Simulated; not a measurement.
## Geometry relaxation, with input and output: Al12O (part 1 of 2)

System: Al12O (slab, 13 atoms in the cell).
Method: DFT PBE, scalar-relativistic, plane waves, PAW, PAW set soft_1, no spin polarisation.

The structure derives from an entry of the Crystallography Open Database. The input holds or restrains some coordinates.

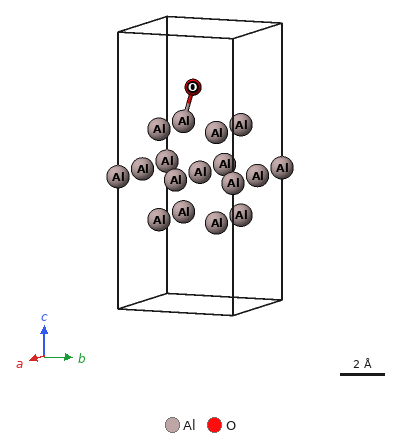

The structure as given in the input (ball-and-stick view of the cell of the calculation, with the vacuum cut short, seen slightly off an axis).

## Input
```yaml
crystal:
  lattice:
    - [5.7135165838, 0.0, 0.0]
    - [0.0, 5.7135165838, 0.0]
    - [0.0, 0.0, 19.6746954361]
  atoms:
    - { symbol: Al, position: [0.25, 0.25, 0.203306832] }
    - { symbol: Al, position: [0.25, 0.75, 0.203306832] }
    - { symbol: Al, position: [0.75, 0.25, 0.203306832] }
    - { symbol: Al, position: [0.75, 0.75, 0.203306832] }
    - { symbol: Al, position: [0.0, 0.0, 0.3092728611] }
    - { symbol: Al, position: [0.0, 0.5, 0.3092728611] }
    - { symbol: Al, position: [0.5, 0.0, 0.3092728611] }
    - { symbol: Al, position: [0.5, 0.5, 0.3092728611] }
    - { symbol: Al, position: [0.25, 0.25, 0.415492858] }
    - { symbol: Al, position: [0.25, 0.75, 0.415492858] }
    - { symbol: Al, position: [0.75, 0.25, 0.415492858] }
    - { symbol: Al, position: [0.75, 0.75, 0.415492858] }
    - { symbol: O, position: [0.25, 0.3333333333, 0.4968753627] }
basis:
  ecutwfc: 420
kpoints:
  mp_grid: { grid: [5, 5, 1] }
hamiltonian:
  xc: pbe
  pseudopotentials: { kind: paw, paw: { folder: soft_1 } }
scf:
  occupations: { method: gaussian, width: 0.1 }
output:
  forces: true
  eigenvalues: true
relax:
  adjacent_minimum: "off"
  f_tol: 0.025
  max_steps: 16
  constraints:
    - { sites: [0, 1, 2, 3, 4, 5, 6, 7, 8, 9, 10, 11] }
    - { sites: [12], fix: xy }
efield:
  axis: 3
  dipole_correction: true
  ramp_width: 0.04
```

Machine: 1 thread of AMD EPYC (Zen 3), 32 GiB of memory available, shared host.

Command:
```bash
dft run input.yaml --threads 1 --pin off --max-ram 3072MiB --backend cpu --events-out ev --progress --plain --runs-dir out
```

## The program's output
```
Engine: dft, x86_64-unknown-linux-gnu
Pseudopotentials: kind: paw
Pseudopotential: Al, paw, valence charge 3, recommended cutoff 420 eV (normal), [file]
Pseudopotential: O, paw, valence charge 6, recommended cutoff 420 eV (normal), [file]
Functional definition: PBE
  parameter kappa = 0.804
  parameter beta = 0.06672455060314922
  exchange = pbe_x(kappa = kappa, mu = beta*pi^2/3)
  correlation = pbe_c(beta = beta)
Crystal: 13 atoms, lattice volume = 642.266 Å³
Basis set: ecut = 420 eV, 12653 PW (Γ), exchange–correlation on 80×80×270 points (8 copies of the dense FFT grid, shifted against one another)
Bands: 34, of which v1, the nominal top of the filled ones, is band 21 counted from 1 (20 counted from 0)
Symmetry: 2 space group operations
Space group: Pm (ITA 6), of the structure as read, at distance tolerance 8.6e-5 Å
k-points: 9 of 25 (time reversal used)
Non-local potential: Al, projectors of the file, l = 0: 2, l = 1: 2, l = 2: 1
Non-local potential: O, projectors of the file, l = 0: 2, l = 1: 2, l = 2: 1
PAW form: soft (Blöchl's): semilocal exchange-correlation on the pseudo side does not see the compensation charge
PAW one-centre angular grid: Al, 110 points (default); XC on 64 Gauss nodes
PAW one-centre angular grid: O, 110 points (default); XC on 64 Gauss nodes
Initial density: superposition of atomic densities (neutral atoms: chi_scale 0, normalization atom)
Initial wavefunctions: pseudopotential atomic-orbital guess
Functional: x = pbe(κ = 0.804, μ = 0.2195149727645171), c = pbe(β = 0.06672455060314922)
SCF iter   1: F=—  HF=-7017.615740 eV  |F-HF|=—  |Δ(HF+E_count)|=         —  Δρ=4.17e-2  dr2=2.17e1  ethr=3.10e-3  p=-0.000 e·Å  D=-1.78e-7 V/Å  ΔV_dip=0.00 eV  dr2_dipole=3.08e0  V_vac-E_F(+/−)=6.38/6.38 eV  ⟨swp⟩=9.8  Hψ=1914  notcnv=0
efield: sawtooth ramp at fractional position 0.8301 (placed from the atoms, in the widest stretch of the axis that holds none; the zero of the levels goes with the place), width 0.0400; the density the first Hamiltonian is built on has a dipole p = -0.000 e·Å; the dipole correction subtracts the counter field D = -1.78e-7 V/Å, which shifts the + side's vacuum level by +0.00 eV against the − side's; the planar-averaged density in the ramp window peaks in size at 1.6e-7 e/Å³
preconditioner: auto → LDOS  [metal: Δε(μ)=0.035 eV  Ē_g=6.404 eV  σ=0.100 eV  W_gap=0.19  n_scr=66 (ndim 8)  ℏωp=9.3 eV  f_vac=0.503  D(μ)=6.67/eV (n_scr^D=28)  β→1.0]
SCF iter   2: F=—  HF=-7015.530888 eV  |F-HF|=—  |Δ(HF+E_count)|=    2.08e0  Δρ=6.57e-2  dr2=4.71e1  ethr=3.10e-3  p=-0.300 e·Å  D=-8.45e-2 V/Å  ΔV_dip=1.66 eV  dr2_dipole=6.24e0  V_vac-E_F(+/−)=5.83/4.17 eV  ⟨swp⟩=4.0  Hψ=951  notcnv=0  defer=49
SCF iter   3: F=—  HF=-7013.255700 eV  |F-HF|=—  |Δ(HF+E_count)|=    2.28e0  Δρ=1.21e-2  dr2=2.78e0  ethr=3.10e-3  p=-0.189 e·Å  D=-5.33e-2 V/Å  ΔV_dip=1.05 eV  dr2_dipole=5.89e-1  V_vac-E_F(+/−)=6.00/4.95 eV  ⟨swp⟩=3.3  Hψ=763  notcnv=0  defer=44
SCF iter   4: F=—  HF=-7012.898918 eV  |F-HF|=—  |Δ(HF+E_count)|=   3.57e-1  Δρ=6.13e-3  dr2=5.32e-1  ethr=3.10e-3  p=-0.268 e·Å  D=-7.56e-2 V/Å  ΔV_dip=1.49 eV  dr2_dipole=1.09e-1  V_vac-E_F(+/−)=6.12/4.63 eV  ⟨swp⟩=1.4  Hψ=384  notcnv=0  defer=47
SCF iter   5: F=—  HF=-7012.841866 eV  |F-HF|=—  |Δ(HF+E_count)|=   5.71e-2  Δρ=6.21e-4  dr2=6.96e-3  ethr=1.27e-3  p=-0.316 e·Å  D=-8.92e-2 V/Å  ΔV_dip=1.75 eV  dr2_dipole=1.68e-3  V_vac-E_F(+/−)=6.20/4.45 eV  ⟨swp⟩=2.0  Hψ=343  notcnv=0  defer=55
SCF iter   6: F=—  HF=-7012.843776 eV  |F-HF|=—  |Δ(HF+E_count)|=   1.91e-3  Δρ=4.91e-4  dr2=3.94e-3  ethr=1.66e-5  p=-0.337 e·Å  D=-9.50e-2 V/Å  ΔV_dip=1.87 eV  dr2_dipole=6.89e-4  V_vac-E_F(+/−)=6.26/4.39 eV  ⟨swp⟩=2.0  Hψ=573  notcnv=0  defer=54
SCF iter   7: F=—  HF=-7012.843469 eV  |F-HF|=—  |Δ(HF+E_count)|=   3.08e-4  Δρ=1.67e-4  dr2=5.24e-4  ethr=9.39e-6  p=-0.336 e·Å  D=-9.46e-2 V/Å  ΔV_dip=1.86 eV  dr2_dipole=9.81e-5  V_vac-E_F(+/−)=6.26/4.40 eV  ⟨swp⟩=1.4  Hψ=289  notcnv=0  defer=54
SCF iter   8: F=—  HF=-7012.843426 eV  |F-HF|=—  |Δ(HF+E_count)|=   4.28e-5  Δρ=3.64e-5  dr2=3.00e-5  ethr=1.25e-6  p=-0.335 e·Å  D=-9.45e-2 V/Å  ΔV_dip=1.86 eV  dr2_dipole=5.07e-7  V_vac-E_F(+/−)=6.26/4.40 eV  ⟨swp⟩=1.7  Hψ=315  notcnv=0  defer=54
SCF iter   9: F=-7012.843424 eV  HF=-7012.843425 eV  |F-HF|=1.46e-6  |Δ(HF+E_count)|=   5.94e-7  Δρ=1.20e-5  dr2=2.53e-6  ethr=3.72e-8  p=-0.336 e·Å  D=-9.45e-2 V/Å  ΔV_dip=1.86 eV  dr2_dipole=1.07e-7  V_vac-E_F(+/−)=6.26/4.39 eV  ⟨swp⟩=19.2  Hψ=2248  notcnv=0
SCF 1 converged in 9 iterations: F = -7012.843424 eV  dr2 = 2.53e-6
  greatest PAW one-centre occupation: 0.877 electrons in one spin orbital (limit 2), on the O atom at site 12 (counted from 0), in its partial waves of l = 0
relax step   1: F+E_penalty+E_count = -7012.84342375 eV  Δ(F+E_penalty+E_count) = +0.000e0 eV  max|allowed force component| = 3.049e-1 eV/Å  Δτ_max = 0.0000 Å  (9 SCF iters, dr2 threshold 1.56e-5 eV, accepted)
Initial density: handed on by an earlier stage of this run
Initial wavefunctions: those handed on with the density
iter 1 solved again at ethr=1.70e-6 eV; its pass at ethr=3.10e-3 eV (dr2=7.14e-4 eV) is discarded
SCF iter   1: F=—  HF=-7012.844838 eV  |F-HF|=—  |Δ(HF+E_count)|=         —  Δρ=2.84e-4  dr2=6.42e-4  ethr=1.70e-6  p=-0.336 e·Å  D=-9.45e-2 V/Å  ΔV_dip=1.86 eV  dr2_dipole=4.36e-5  V_vac-E_F(+/−)=6.26/4.40 eV  ⟨swp⟩=1.7  Hψ=834  notcnv=0
efield: sawtooth ramp at fractional position 0.8301 (handed on by an earlier solve), width 0.0400; the density the first Hamiltonian is built on has a dipole p = -0.336 e·Å; the dipole correction subtracts the counter field D = -9.45e-2 V/Å, which shifts the + side's vacuum level by +1.86 eV against the − side's; the planar-averaged density in the ramp window peaks in size at 1.6e-6 e/Å³
preconditioner: auto → LDOS  [metal: Δε(μ)=0.096 eV  Ē_g=5.793 eV  σ=0.100 eV  W_gap=0.42  n_scr=66 (ndim 8)  ℏωp=9.3 eV  f_vac=0.526  D(μ)=11.06/eV (n_scr^D=66)  β→1.0]
SCF iter   2: F=—  HF=-7012.844556 eV  |F-HF|=—  |Δ(HF+E_count)|=   2.82e-4  Δρ=9.24e-5  dr2=1.01e-4  ethr=1.53e-6  p=-0.334 e·Å  D=-9.42e-2 V/Å  ΔV_dip=1.85 eV  dr2_dipole=1.71e-5  V_vac-E_F(+/−)=6.25/4.40 eV  ⟨swp⟩=2.0  Hψ=405  notcnv=0
SCF iter   3: F=—  HF=-7012.844576 eV  |F-HF|=—  |Δ(HF+E_count)|=   1.99e-5  Δρ=3.89e-5  dr2=2.19e-5  ethr=2.40e-7  p=-0.334 e·Å  D=-9.42e-2 V/Å  ΔV_dip=1.85 eV  dr2_dipole=4.14e-6  V_vac-E_F(+/−)=6.25/4.40 eV  ⟨swp⟩=2.0  Hψ=291  notcnv=0
SCF iter   4: F=-7012.844576 eV  HF=-7012.844577 eV  |F-HF|=9.29e-7  |Δ(HF+E_count)|=   6.29e-7  Δρ=6.87e-6  dr2=1.07e-6  ethr=1.38e-8  p=-0.334 e·Å  D=-9.42e-2 V/Å  ΔV_dip=1.85 eV  dr2_dipole=4.49e-7  V_vac-E_F(+/−)=6.25/4.40 eV  ⟨swp⟩=10.2  Hψ=1610  notcnv=0
SCF 2 converged in 4 iterations: F = -7012.844576 eV  dr2 = 1.07e-6
relax step   2: F+E_penalty+E_count = -7012.84457583 eV  Δ(F+E_penalty+E_count) = -1.152e-3 eV  max|allowed force component| = 1.709e-1 eV/Å  Δτ_max = 0.0048 Å  (4 SCF iters, dr2 threshold 5.81e-6 eV, accepted)
SCF iter   1: F=—  HF=-7012.845421 eV  |F-HF|=—  |Δ(HF+E_count)|=         —  Δρ=3.72e-4  dr2=1.12e-3  ethr=2.45e-5  p=-0.334 e·Å  D=-9.42e-2 V/Å  ΔV_dip=1.85 eV  dr2_dipole=7.05e-5  V_vac-E_F(+/−)=6.25/4.40 eV  ⟨swp⟩=2.1  Hψ=502  notcnv=0
efield: sawtooth ramp at fractional position 0.8301 (handed on by an earlier solve), width 0.0400; the density the first Hamiltonian is built on has a dipole p = -0.334 e·Å; the dipole correction subtracts the counter field D = -9.42e-2 V/Å, which shifts the + side's vacuum level by +1.85 eV against the − side's; the planar-averaged density in the ramp window peaks in size at 1.6e-6 e/Å³
preconditioner: auto → LDOS  [metal: Δε(μ)=0.095 eV  Ē_g=5.795 eV  σ=0.100 eV  W_gap=0.42  n_scr=66 (ndim 8)  ℏωp=9.3 eV  f_vac=0.526  D(μ)=11.06/eV (n_scr^D=66)  β→1.0]
SCF iter   2: F=—  HF=-7012.845066 eV  |F-HF|=—  |Δ(HF+E_count)|=   3.55e-4  Δρ=1.07e-4  dr2=1.45e-4  ethr=2.66e-6  p=-0.332 e·Å  D=-9.36e-2 V/Å  ΔV_dip=1.84 eV  dr2_dipole=2.87e-5  V_vac-E_F(+/−)=6.24/4.40 eV  ⟨swp⟩=2.0  Hψ=536  notcnv=0
SCF iter   3: F=—  HF=-7012.845093 eV  |F-HF|=—  |Δ(HF+E_count)|=   2.67e-5  Δρ=4.93e-5  dr2=3.78e-5  ethr=3.46e-7  p=-0.332 e·Å  D=-9.37e-2 V/Å  ΔV_dip=1.84 eV  dr2_dipole=7.97e-6  V_vac-E_F(+/−)=6.24/4.40 eV  ⟨swp⟩=2.2  Hψ=333  notcnv=0
SCF iter   4: F=—  HF=-7012.845092 eV  |F-HF|=—  |Δ(HF+E_count)|=   1.90e-7  Δρ=1.14e-5  dr2=2.14e-6  ethr=9.01e-8  p=-0.333 e·Å  D=-9.37e-2 V/Å  ΔV_dip=1.84 eV  dr2_dipole=7.05e-7  V_vac-E_F(+/−)=6.24/4.40 eV  ⟨swp⟩=2.3  Hψ=372  notcnv=0
SCF iter   5: F=-7012.845093 eV  HF=-7012.845093 eV  |F-HF|=5.60e-8  |Δ(HF+E_count)|=   4.71e-7  Δρ=3.00e-6  dr2=1.68e-7  ethr=4.35e-9  p=-0.333 e·Å  D=-9.37e-2 V/Å  ΔV_dip=1.84 eV  dr2_dipole=4.26e-8  V_vac-E_F(+/−)=6.24/4.40 eV  ⟨swp⟩=10.9  Hψ=1543  notcnv=0
SCF 3 converged in 5 iterations: F = -7012.845093 eV  dr2 = 1.68e-7
relax step   3: F+E_penalty+E_count = -7012.84509273 eV  Δ(F+E_penalty+E_count) = -5.169e-4 eV  max|allowed force component| = 3.460e-3 eV/Å  Δτ_max = 0.0061 Å  (5 SCF iters, dr2 threshold 1.83e-6 eV, accepted)
iter 1 solved again at ethr=4.00e-10 eV; its pass at ethr=3.10e-3 eV (dr2=1.68e-7 eV) is discarded
SCF iter   1: F=—  HF=-7012.845246 eV  |F-HF|=—  |Δ(HF+E_count)|=         —  Δρ=3.09e-6  dr2=1.69e-7  ethr=4.00e-10  p=-0.333 e·Å  D=-9.37e-2 V/Å  ΔV_dip=1.84 eV  dr2_dipole=4.20e-8  V_vac-E_F(+/−)=6.24/4.40 eV  ⟨swp⟩=1.0  Hψ=828  notcnv=0
efield: sawtooth ramp at fractional position 0.8301 (handed on by an earlier solve), width 0.0400; the density the first Hamiltonian is built on has a dipole p = -0.333 e·Å; the dipole correction subtracts the counter field D = -9.37e-2 V/Å, which shifts the + side's vacuum level by +1.84 eV against the − side's; the planar-averaged density in the ramp window peaks in size at 1.6e-6 e/Å³
preconditioner: auto → LDOS  [metal: Δε(μ)=0.096 eV  Ē_g=5.794 eV  σ=0.100 eV  W_gap=0.42  n_scr=66 (ndim 8)  ℏωp=9.3 eV  f_vac=0.526  D(μ)=11.04/eV (n_scr^D=66)  β→1.0]
SCF iter   2: F=—  HF=-7012.845093 eV  |F-HF|=—  |Δ(HF+E_count)|=   1.53e-4  Δρ=2.17e-6  dr2=7.20e-8  ethr=2.38e-10  p=-0.333 e·Å  D=-9.37e-2 V/Å  ΔV_dip=1.84 eV  dr2_dipole=1.51e-8  V_vac-E_F(+/−)=6.24/4.40 eV  ⟨swp⟩=4.6  Hψ=1291  notcnv=0
SCF iter   3: F=-7012.845093 eV  HF=-7012.845093 eV  |F-HF|=1.82e-8  |Δ(HF+E_count)|=   1.84e-8  Δρ=8.17e-7  dr2=2.38e-8  ethr=1.71e-10  p=-0.333 e·Å  D=-9.37e-2 V/Å  ΔV_dip=1.84 eV  dr2_dipole=6.91e-9  V_vac-E_F(+/−)=6.24/4.40 eV  ⟨swp⟩=3.2  Hψ=943  notcnv=0
SCF 4 converged in 3 iterations: F = -7012.845093 eV  dr2 = 2.38e-8
relax step   4: F+E_penalty+E_count = -7012.84509285 eV  Δ(F+E_penalty+E_count) = -1.218e-7 eV  max|allowed force component| = 3.335e-3 eV/Å  Δτ_max = 0.0000 Å  (3 SCF iters, accepted)
```

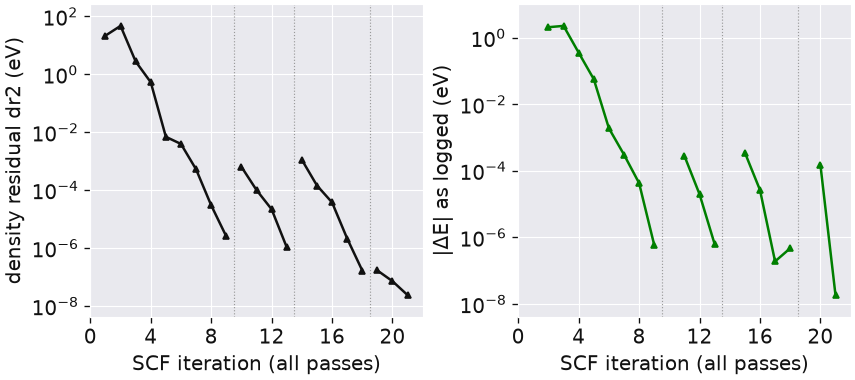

Convergence of the self-consistent field: density residual dr2 and size of the energy change against the SCF iteration. The dotted lines part the SCF passes of the relaxation: geometry steps, rejected trials and re-solves on a re-selected basis. The passes take 9, 4, 5 and 3 iterations.
